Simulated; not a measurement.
# Electron bands of TiO₂

Anatase (TiO₂), tetragonal, space group I4₁/amd (No. 141); a = 3.799 Å and c = 9.700 Å. These bands were calculated with the PBE functional (a plane-wave cutoff of 420 eV and 8 × 8 × 8 k-points). Dots are the computed points. Zero is the top of the valence band.

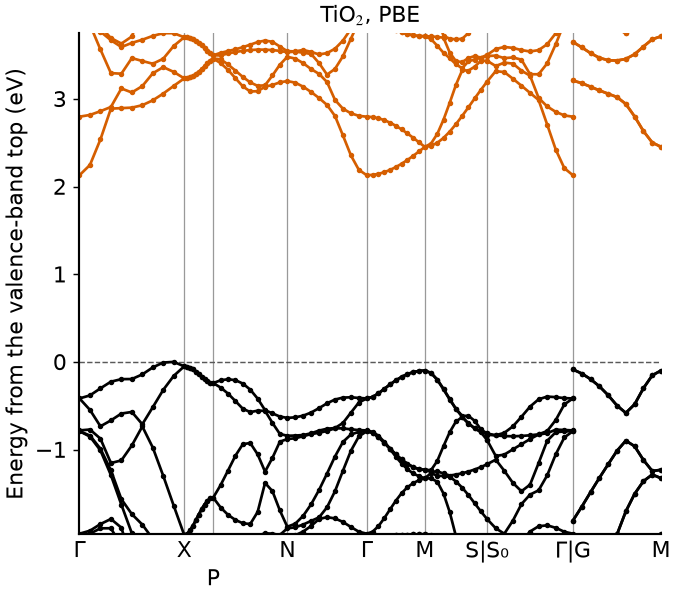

On the lines shown, the highest filled state is between X and Γ (about 10 % of the way from X), the lowest empty one at Γ. That makes an indirect gap of 2.13 eV. Vertical transitions start at 2.43 eV, between M and Γ (about 40 % of the way from M). PBE as a rule gives too small a gap, so the measured one is probably larger.

Run time: 4.6 s on 1 × NVIDIA H100 80GB HBM3 (shared by up to 3 runs) with 3 threads of AMD EPYC 7R13 (Zen 3), shared host (SCF and bands, PBE, TiO2, 6 atoms, k-mesh 8×8×8, cutoff 420 eV).
